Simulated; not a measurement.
# C3H6O: one molecule under many settings

Aim: run C3H6O under a spread of inputs, and see what each costs and gives.

Method: the settings change from run to run; program: unnamed code, Gaussian basis.

## 1. The relaxed structure

The structure was relaxed beforehand with PBE0-D4 in a triple-zeta def2 set.

SMILES `C=C(C)O`, 10 atoms, charge 0, spin multiplicity 1.

Atoms are counted from 1 here; the program's logs count them from 0.

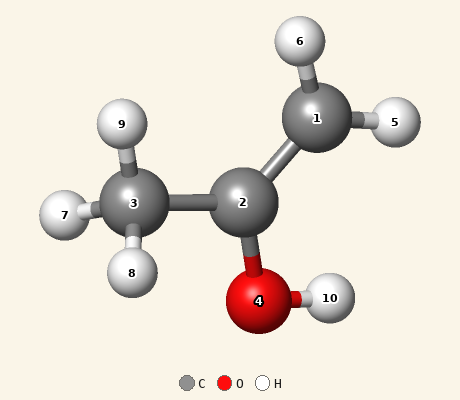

The geometry (carbon grey, oxygen red, hydrogen white); atoms are numbered from 1 in the order of the file.

## 2. rPW86-PBE/def2-mTZVP

Set apart from the defaults: atoms shaken by 0.15 Å, D4 dispersion.

in.yaml reads:

```yaml
crystal:
  periodic: [false, false, false]
  atoms:
    - {symbol: C, position_ang: [-0.540400, 1.125627, -0.187422]}
    - {symbol: C, position_ang: [0.104773, 0.235146, -0.377388]}
    - {symbol: C, position_ang: [-0.254279, -0.876028, 0.718974]}
    - {symbol: O, position_ang: [0.620182, -0.128177, -1.152626]}
    - {symbol: H, position_ang: [-0.185086, 1.965647, -0.846942]}
    - {symbol: H, position_ang: [-0.973520, 1.409839, 0.846418]}
    - {symbol: H, position_ang: [-0.541464, -2.154301, 0.335636]}
    - {symbol: H, position_ang: [1.004603, -1.684903, 0.936755]}
    - {symbol: H, position_ang: [-0.315597, -0.678373, 1.867625]}
    - {symbol: H, position_ang: [0.800037, 0.282378, -1.987372]}
basis:
  gaussian: {orbitals: def2-mTZVP}
hamiltonian: {xc: {name: rPW86-PBE}, dispersion: d4}
```

The run is started by

```sh
dft run in.yaml --threads 4 --pin off --events-out ev --progress --plain --max-ram 10444MiB
```

Standard output:

```text
Functional definition: rPW86-PBE
  name "rPW86-PBE"
  cite "Murray, Lee & Langreth, J. Chem. Theory Comput. 5, 2754 (2009) doi:10.1021/ct900365q"
  cite "Perdew, Burke & Ernzerhof, Phys. Rev. Lett. 77, 3865 (1996) doi:10.1103/PhysRevLett.77.3865"
  parent pbe
  exchange = rpw86_x
  correlation = pbe_c
968 factors; their error is unknown
mean field evaluation 1: about -5233.2859 eV, gradient 1.0e2 eV
mean field evaluation 2: about -5114.1388 eV, gradient 2.1e2 eV
mean field evaluation 4: about -5255.3183 eV, gradient 2.2e1 eV
mean field evaluation 8: about -5256.2167 eV, gradient 3.3e-1 eV
mean field evaluation 16: about -5256.1811 eV, gradient 1.2e-4 eV
mean field -5256.18107278 eV, -193.1610916573 hartree, gradient 2.6e-5 eV, S^2 0.000000; 0 other end points of the search recorded, 0 dependent functions left out
reference -5256.18117596 eV, -193.1610954488 hartree; 16, 16 occupied and 83, 83 virtual orbitals, 968 factors
Total energy: -5256.37075524 eV, -193.1680623589 hartree
```

Run time: 1.4 s. Hardware: 4 threads of Arm Neoverse V1, shared host.

## 3. r2SCAN/aug-cc-pVTZ

This run has charge -1, multiplicity 2, D3(BJ) dispersion.

in.yaml reads:

```yaml
crystal:
  periodic: [false, false, false]
  atoms:
    - {symbol: C, position_ang: [-0.417231, 1.279531, -0.015548]}
    - {symbol: C, position_ang: [0.082950, 0.069212, -0.254876]}
    - {symbol: C, position_ang: [0.085697, -1.062177, 0.709527]}
    - {symbol: O, position_ang: [0.664774, -0.291572, -1.428542]}
    - {symbol: H, position_ang: [-0.390002, 2.067544, -0.760434]}
    - {symbol: H, position_ang: [-0.868600, 1.505764, 0.939428]}
    - {symbol: H, position_ang: [-0.452739, -1.916113, 0.289913]}
    - {symbol: H, position_ang: [1.110759, -1.388907, 0.903493]}
    - {symbol: H, position_ang: [-0.380463, -0.773904, 1.649924]}
    - {symbol: H, position_ang: [0.648055, 0.459423, -2.029983]}
basis:
  gaussian: {orbitals: aug-cc-pVTZ}
total_charge: -1
magnetization: {spin_polarized: true, initial_magnetization: 1}
hamiltonian: {xc: {name: r2SCAN}, dispersion: d3bj}
```

Launched as before.

Standard output:

```text
Warning: the engine holds no damping parameters fitted to this dispersion correction and functional, so the run takes those fitted to r2scan beside the three-body term, which d3bj leaves out (hamiltonian.dispersion, under Limitations)
Functional definition: r2SCAN
  name "r2SCAN"
  cite "Furness, Kaplan, Ning, Perdew & Sun, J. Phys. Chem. Lett. 11, 8208 (2020) doi:10.1021/acs.jpclett.0c02405"
  cite "Furness, Kaplan, Ning, Perdew & Sun, J. Phys. Chem. Lett. 11, 9248 (2020) doi:10.1021/acs.jpclett.0c03077"
  parent r2scan
  parameter k0 = 0.174
  parameter k1 = 0.065
  parameter a1 = 4.9479
  exchange = r2scan_x(k0 = k0, k1 = k1, a1 = a1)
  correlation = r2scan_c
1194 factors; their error is unknown
mean field evaluation 1: about -5241.9618 eV, gradient 4.5e1 eV
mean field evaluation 2: about -5169.6708 eV, gradient 1.0e2 eV
mean field evaluation 4: about -5252.7306 eV, gradient 1.6e1 eV
mean field evaluation 8: about -5254.0569 eV, gradient 8.7e-1 eV
mean field evaluation 16: about -5254.0388 eV, gradient 2.9e-2 eV
mean field evaluation 32: about -5254.0388 eV, gradient 7.3e-5 eV
mean field evaluation 64: about -5253.5447 eV, gradient 9.3e-1 eV
a density is far from that of the atoms, so the factors are made again for it
1867 factors; integrals over basis functions are off by at most 9.8e-4 eV
mean field evaluation 96: about -5254.0388 eV, gradient 3.8e-6 eV
mean field -5254.03875208 eV, -193.0823628236 hartree, gradient 1.8e-6 eV, S^2 0.750161; 0 other end points of the search recorded, 0 dependent functions left out
reference -5254.03879067 eV, -193.0823642417 hartree; 17, 16 occupied and 305, 306 virtual orbitals, 1867 factors
Total energy: -5254.08251137 eV, -193.0839709478 hartree
```

Run time: 93 s. Hardware: 4 threads of Arm Neoverse V1, shared host; peak memory 1.9 GiB.

⟨S²⟩ 0.750.

## 4. RPBE/def2-SVPD

Set apart from the defaults: atoms shaken by 0.08 Å, high accuracy.

in.yaml reads:

```yaml
crystal:
  periodic: [false, false, false]
  atoms:
    - {symbol: C, position_ang: [-0.301311, 1.356267, -0.022658]}
    - {symbol: C, position_ang: [0.103268, 0.099126, -0.229015]}
    - {symbol: C, position_ang: [0.093014, -1.244978, 0.711150]}
    - {symbol: O, position_ang: [0.647337, -0.480606, -1.358282]}
    - {symbol: H, position_ang: [-0.266930, 2.140590, -0.581874]}
    - {symbol: H, position_ang: [-0.838882, 1.453230, 0.925248]}
    - {symbol: H, position_ang: [-0.665094, -1.767068, 0.222841]}
    - {symbol: H, position_ang: [1.126281, -1.305300, 0.855466]}
    - {symbol: H, position_ang: [-0.387866, -0.754349, 1.693727]}
    - {symbol: H, position_ang: [0.653733, 0.516774, -1.918947]}
basis:
  gaussian: {orbitals: def2-SVPD}
hamiltonian: {xc: {name: RPBE}}
accuracy: high
output: {forces: true}
```

Same command.

Standard output:

```text
Functional definition: RPBE
  name "RPBE"
  cite "Hammer, Hansen & Nørskov, Phys. Rev. B 59, 7413 (1999) doi:10.1103/PhysRevB.59.7413"
  cite "Perdew, Burke & Ernzerhof, Phys. Rev. Lett. 77, 3865 (1996) doi:10.1103/PhysRevLett.77.3865"
  parameter kappa = 0.804
  parameter beta = 0.06672455060314922
  exchange = rpbe_x(kappa = kappa, mu = beta*pi^2/3)
  correlation = pbe_c(beta = beta)
2689 factors; integrals over basis functions are off by at most 3.3e-9 eV
mean field evaluation 1: about -5239.5895 eV, gradient 6.5e1 eV
mean field evaluation 2: about -5224.4423 eV, gradient 1.0e2 eV
mean field evaluation 4: about -5249.5861 eV, gradient 9.4e0 eV
mean field evaluation 8: about -5249.7952 eV, gradient 8.4e-1 eV
mean field evaluation 16: about -5249.7969 eV, gradient 1.3e-5 eV
mean field -5249.79685139 eV, -192.9264758486 hartree, gradient 5.5e-8 eV, S^2 0.000000; 0 other end points of the search recorded, 0 dependent functions left out
the calculation of the forces begins
reference -5249.79685561 eV, -192.9264760037 hartree; 16, 16 occupied and 115, 115 virtual orbitals, 2689 factors
Total energy: -5249.79685561 eV, -192.9264760037 hartree
Atom 0 at    -0.301311     1.356267    -0.022658 Å, force    -0.839737    -5.157455     4.725122 eV/Å
Atom 1 at     0.103268     0.099126    -0.229015 Å, force     0.390089    -3.918242     0.858974 eV/Å
Atom 2 at     0.093014    -1.244978     0.711150 Å, force    -2.714548     7.267774     2.573427 eV/Å
Atom 3 at     0.647337    -0.480606    -1.358282 Å, force     0.100951     6.098546    -2.967464 eV/Å
Atom 4 at    -0.266930     2.140590    -0.581874 Å, force     0.413053     5.223679    -4.285711 eV/Å
Atom 5 at    -0.838882     1.453230     0.925248 Å, force     0.069263     0.386864     0.262851 eV/Å
Atom 6 at    -0.665094    -1.767068     0.222841 Å, force    -0.733065    -2.409567    -0.894038 eV/Å
Atom 7 at     1.126281    -1.305300     0.855466 Å, force     1.916946    -1.695340     0.157879 eV/Å
Atom 8 at    -0.387866    -0.754349     1.693727 Å, force     0.913837    -1.546585    -1.330067 eV/Å
Atom 9 at     0.653733     0.516774    -1.918947 Å, force     0.483210    -4.249675     0.899028 eV/Å
Dipole moment:    -0.039699     0.198726    -0.043624 e Å
```

Wall time 4.1 s (4 threads of Arm Neoverse V1, shared host); peak memory 0.43 GiB.

Largest force 8.174 eV/Å, dipole 1.00 D.

## 5. PBE0-DH/def2-mTZVP

in.yaml reads:

```yaml
crystal:
  periodic: [false, false, false]
  atoms:
    - {symbol: C, position_ang: [-0.417231, 1.279531, -0.015548]}
    - {symbol: C, position_ang: [0.082950, 0.069212, -0.254876]}
    - {symbol: C, position_ang: [0.085697, -1.062177, 0.709527]}
    - {symbol: O, position_ang: [0.664774, -0.291572, -1.428542]}
    - {symbol: H, position_ang: [-0.390002, 2.067544, -0.760434]}
    - {symbol: H, position_ang: [-0.868600, 1.505764, 0.939428]}
    - {symbol: H, position_ang: [-0.452739, -1.916113, 0.289913]}
    - {symbol: H, position_ang: [1.110759, -1.388907, 0.903493]}
    - {symbol: H, position_ang: [-0.380463, -0.773904, 1.649924]}
    - {symbol: H, position_ang: [0.648055, 0.459423, -2.029983]}
basis:
  gaussian: {orbitals: def2-mTZVP}
hamiltonian: {xc: {name: PBE0-DH}}
output: {forces: true}
```

The command is unchanged.

Standard output:

```text
Functional definition: PBE0-DH
  name "PBE0-DH"
  cite "Brémond & Adamo, J. Chem. Phys. 135, 024106 (2011) doi:10.1063/1.3604569"
  cite "Perdew, Burke & Ernzerhof, Phys. Rev. Lett. 77, 3865 (1996) doi:10.1103/PhysRevLett.77.3865"
  parameter a = 1/2
  parameter c = 1/8
  exchange = (1 - a)*pbe_x + a*exact_x
  correlation = (1 - c)*pbe_c + c*(mp2_os + mp2_ss)
956 factors; integrals over basis functions are off by at most 9.9e-4 eV
mean field evaluation 1: about -5242.6334 eV, gradient 5.0e1 eV
mean field evaluation 2: about -5242.6307 eV, gradient 5.0e1 eV
mean field evaluation 4: about -5247.8531 eV, gradient 4.1e0 eV
mean field evaluation 8: about -5247.8823 eV, gradient 2.7e-1 eV
mean field evaluation 16: about -5247.8825 eV, gradient 4.9e-5 eV
mean field -5247.88249625 eV, -192.8561245946 hartree, gradient 1.1e-6 eV, S^2 0.000000; 0 other end points of the search recorded, 0 dependent functions left out
4 core orbitals not correlated: weight in the atoms' cores, before any rotation towards them, 1.000 or more for the frozen orbitals, at most 0.000 for the correlated occupied ones
reference -5247.88251450 eV, -192.8561252654 hartree; 12, 12 occupied and 83, 83 virtual orbitals, 956 factors
second order -20.24827465 eV of doubles, -0.00000000 eV of singles
the calculation of the forces begins
Total energy: -5250.41354883 eV, -192.9491390615 hartree
Atom 0 at    -0.417231     1.279531    -0.015548 Å, force     0.040993    -0.115705    -0.016648 eV/Å
Atom 1 at     0.082950     0.069212    -0.254876 Å, force    -0.077749     0.139995     0.091637 eV/Å
Atom 2 at     0.085697    -1.062177     0.709527 Å, force     0.014959    -0.061120     0.008899 eV/Å
Atom 3 at     0.664774    -0.291572    -1.428542 Å, force    -0.010166     0.058207    -0.026510 eV/Å
Atom 4 at    -0.390002     2.067544    -0.760434 Å, force    -0.011918    -0.072936     0.093477 eV/Å
Atom 5 at    -0.868600     1.505764     0.939428 Å, force     0.046528    -0.002457    -0.112548 eV/Å
Atom 6 at    -0.452739    -1.916113     0.289913 Å, force     0.064983     0.114943     0.056223 eV/Å
Atom 7 at     1.110759    -1.388907     0.903493 Å, force    -0.132444     0.047301    -0.021605 eV/Å
Atom 8 at    -0.380463    -0.773904     1.649924 Å, force     0.056254    -0.043862    -0.106389 eV/Å
Atom 9 at     0.648055     0.459423    -2.029983 Å, force     0.008560    -0.064365     0.033465 eV/Å
Dipole moment:    -0.031885     0.108521    -0.012008 e Å
```

Wall time 2.5 s (4 threads of Arm Neoverse V1, shared host).

Largest force 0.185 eV/Å, dipole 0.55 D.

## 6. B97/cc-pVTZ-DK

Set apart from the defaults: atoms shaken by 0.03 Å.

in.yaml reads:

```yaml
crystal:
  periodic: [false, false, false]
  atoms:
    - {symbol: C, position_ang: [-0.400567, 1.262485, -0.024794]}
    - {symbol: C, position_ang: [0.119972, -0.001513, -0.283743]}
    - {symbol: C, position_ang: [0.100679, -1.092742, 0.745487]}
    - {symbol: O, position_ang: [0.671919, -0.288289, -1.453504]}
    - {symbol: H, position_ang: [-0.359852, 2.062714, -0.813928]}
    - {symbol: H, position_ang: [-0.862263, 1.521616, 0.942657]}
    - {symbol: H, position_ang: [-0.429366, -1.955415, 0.303821]}
    - {symbol: H, position_ang: [1.142143, -1.366224, 0.885003]}
    - {symbol: H, position_ang: [-0.375700, -0.820408, 1.650612]}
    - {symbol: H, position_ang: [0.654031, 0.455361, -2.009160]}
basis:
  gaussian: {orbitals: cc-pVTZ-DK}
hamiltonian: {xc: {name: B97}}
```

The command is unchanged.

Standard output:

```text
Functional definition: B97
  name "B97"
  cite "Becke, J. Chem. Phys. 107, 8554 (1997) doi:10.1063/1.475007"
  parameter cx = 0.1943
  parameter cx0 = 0.8094
  parameter cx1 = 0.5073
  parameter cx2 = 0.7481
  parameter css0 = 0.1737
  parameter css1 = 2.3487
  parameter css2 = -2.4868
  parameter cos0 = 0.9454
  parameter cos1 = 0.7471
  parameter cos2 = -4.5961
  exchange = spin_sum(e_x_unif_s*poly(b97_u_x, cx0, cx1, cx2)) + cx*exact_x
  correlation = spin_sum(e_c_pw_same_spin*poly(b97_u_same, css0, css1, css2))
      + integral(e_c_pw_opposite_spin*poly(b97_u_opposite, cos0, cos1, cos2))
1022 factors; their error is unknown
mean field evaluation 1: about -5249.6878 eV, gradient 6.3e1 eV
mean field evaluation 2: about -5247.4634 eV, gradient 6.9e1 eV
mean field evaluation 4: about -5258.0053 eV, gradient 3.1e0 eV
mean field evaluation 8: about -5258.0246 eV, gradient 3.5e-2 eV
mean field evaluation 16: about -5258.0126 eV, gradient 4.8e-5 eV
mean field -5258.01263922 eV, -193.2284004824 hartree, gradient 4.8e-5 eV, S^2 0.000000; 0 other end points of the search recorded, 0 dependent functions left out
reference -5258.01266146 eV, -193.2284012998 hartree; 16, 16 occupied and 188, 188 virtual orbitals, 1022 factors
Total energy: -5258.01266146 eV, -193.2284012998 hartree
Relativity: scalar
```

Run time: 3.3 s. Hardware: 4 threads of Arm Neoverse V1, shared host; peak memory 0.44 GiB.

## 7. PBE-QIDH/aug-pcseg-2

Options: atoms shaken by 0.15 Å, finite nuclei, the search for lower states set to full.

in.yaml reads:

```yaml
crystal:
  periodic: [false, false, false]
  atoms:
    - {symbol: C, position_ang: [-0.346208, 1.318659, 0.116374]}
    - {symbol: C, position_ang: [0.055459, -0.067815, -0.416471]}
    - {symbol: C, position_ang: [0.099748, -0.942287, 0.669337]}
    - {symbol: O, position_ang: [0.763474, -0.321540, -1.615631]}
    - {symbol: H, position_ang: [-0.498681, 1.846802, -0.501087]}
    - {symbol: H, position_ang: [-1.060581, 1.578210, 0.899285]}
    - {symbol: H, position_ang: [-0.364203, -1.675468, -0.178983]}
    - {symbol: H, position_ang: [1.028277, -1.353322, 0.868198]}
    - {symbol: H, position_ang: [-0.625285, -0.904812, 1.757057]}
    - {symbol: H, position_ang: [0.526534, 0.502801, -1.940405]}
basis:
  gaussian: {orbitals: aug-pcseg-2, nuclear_model: gaussian}
hamiltonian: {xc: {name: PBE-QIDH}}
scf: {lower_state_search: full}
output: {forces: true}
```

The command is unchanged.

Standard output:

```text
Functional definition: PBE-QIDH
  name "PBE-QIDH"
  cite "Brémond, Sancho-García, Pérez-Jiménez & Adamo, J. Chem. Phys. 141, 031101 (2014) doi:10.1063/1.4890314"
  cite "Perdew, Burke & Ernzerhof, Phys. Rev. Lett. 77, 3865 (1996) doi:10.1103/PhysRevLett.77.3865"
  parameter a = 3^(-1/3)
  parameter c = 1/3
  exchange = (1 - a)*pbe_x + a*exact_x
  correlation = (1 - c)*pbe_c + c*(mp2_os + mp2_ss)
1944 factors; integrals over basis functions are off by at most 9.3e-4 eV
mean field evaluation 1: about -5230.4165 eV, gradient 5.1e1 eV
mean field evaluation 2: about -5230.4151 eV, gradient 5.1e1 eV
mean field evaluation 4: about -5236.3430 eV, gradient 7.3e0 eV
mean field evaluation 8: about -5236.4894 eV, gradient 4.5e-1 eV
mean field evaluation 16: about -5236.4902 eV, gradient 1.3e-4 eV
mean field -5236.49024574 eV, -192.4374671103 hartree, gradient 3.8e-6 eV, S^2 0.000000; 0 other end points of the search recorded, 0 dependent functions left out; unrestricted orbitals would lower it
4 core orbitals not correlated: weight in the atoms' cores, before any rotation towards them, 1.000 or more for the frozen orbitals, at most 0.000 for the correlated occupied ones
reference -5236.49026514 eV, -192.4374678235 hartree; 12, 12 occupied and 306, 306 virtual orbitals, 1944 factors
second order -23.50126165 eV of doubles, -0.00000000 eV of singles
the calculation of the forces begins
Total energy: -5244.32401903 eV, -192.7253529688 hartree
Atom 0 at    -0.346208     1.318659     0.116374 Å, force     3.443852   -15.892147     9.639203 eV/Å
Atom 1 at     0.055459    -0.067815    -0.416471 Å, force     0.329576     8.815987     3.612960 eV/Å
Atom 2 at     0.099748    -0.942287     0.669337 Å, force    -4.321632    -5.035904     0.440038 eV/Å
Atom 3 at     0.763474    -0.321540    -1.615631 Å, force    -1.784546    -1.040242     3.939200 eV/Å
Atom 4 at    -0.498681     1.846802    -0.501087 Å, force    -2.965441    13.385509   -15.078998 eV/Å
Atom 5 at    -1.060581     1.578210     0.899285 Å, force     0.734210    -1.347309     0.536721 eV/Å
Atom 6 at    -0.364203    -1.675468    -0.178983 Å, force     0.314054    -0.776155     2.907178 eV/Å
Atom 7 at     1.028277    -1.353322     0.868198 Å, force     1.830510    -0.776094     0.530993 eV/Å
Atom 8 at    -0.625285    -0.904812     1.757057 Å, force     2.297408     0.443239    -4.182876 eV/Å
Atom 9 at     0.526534     0.502801    -1.940405 Å, force     0.122011     2.223117    -2.344419 eV/Å
Dipole moment:    -0.136973    -0.002383     0.020506 e Å
```

Run time: 25 s. Hardware: 4 threads of Arm Neoverse V1, shared host; peak memory 1.4 GiB.

Largest force 20.380 eV/Å, dipole 0.67 D.

## 8. B2GP-PLYP/pcseg-2

This run has finite nuclei, the search for lower states set to full.

in.yaml reads:

```yaml
crystal:
  periodic: [false, false, false]
  atoms:
    - {symbol: C, position_ang: [-0.417231, 1.279531, -0.015548]}
    - {symbol: C, position_ang: [0.082950, 0.069212, -0.254876]}
    - {symbol: C, position_ang: [0.085697, -1.062177, 0.709527]}
    - {symbol: O, position_ang: [0.664774, -0.291572, -1.428542]}
    - {symbol: H, position_ang: [-0.390002, 2.067544, -0.760434]}
    - {symbol: H, position_ang: [-0.868600, 1.505764, 0.939428]}
    - {symbol: H, position_ang: [-0.452739, -1.916113, 0.289913]}
    - {symbol: H, position_ang: [1.110759, -1.388907, 0.903493]}
    - {symbol: H, position_ang: [-0.380463, -0.773904, 1.649924]}
    - {symbol: H, position_ang: [0.648055, 0.459423, -2.029983]}
basis:
  gaussian: {orbitals: pcseg-2, nuclear_model: gaussian}
hamiltonian: {xc: {name: B2GP-PLYP}}
scf: {lower_state_search: full}
```

The command is unchanged.

Standard output:

```text
Functional definition: B2GP-PLYP
  name "B2GP-PLYP"
  cite "Karton, Tarnopolsky, Lamère, Schatz & Martin, J. Phys. Chem. A 112, 12868 (2008) doi:10.1021/jp801805p"
  cite "Becke, Phys. Rev. A 38, 3098 (1988) doi:10.1103/PhysRevA.38.3098"
  cite "Lee, Yang & Parr, Phys. Rev. B 37, 785 (1988) doi:10.1103/PhysRevB.37.785"
  parameter a = 0.65
  parameter c = 0.36
  exchange = (1 - a)*b88_x + a*exact_x
  correlation = (1 - c)*lyp_c + c*(mp2_os + mp2_ss)
1190 factors; integrals over basis functions are off by at most 9.6e-4 eV
mean field evaluation 1: about -5238.7646 eV, gradient 4.8e1 eV
mean field evaluation 2: about -5238.7754 eV, gradient 4.8e1 eV
mean field evaluation 4: about -5243.7124 eV, gradient 3.9e0 eV
mean field evaluation 8: about -5243.7427 eV, gradient 2.5e-1 eV
mean field evaluation 16: about -5243.7429 eV, gradient 1.0e-4 eV
mean field -5243.74291653 eV, -192.7039978458 hartree, gradient 4.2e-6 eV, S^2 0.000000; 0 other end points of the search recorded, 0 dependent functions left out
4 core orbitals not correlated: weight in the atoms' cores, before any rotation towards them, 1.000 or more for the frozen orbitals, at most 0.000 for the correlated occupied ones
reference -5243.74304330 eV, -192.7040025046 hartree; 12, 12 occupied and 188, 188 virtual orbitals, 1190 factors
second order -22.88929414 eV of doubles, -0.00000000 eV of singles
Total energy: -5251.98318919 eV, -193.0068222807 hartree
```

It took 2.7 s on 4 threads of Arm Neoverse V1, shared host; peak memory 0.4 GiB.

(Continued in part 2 of 2.)
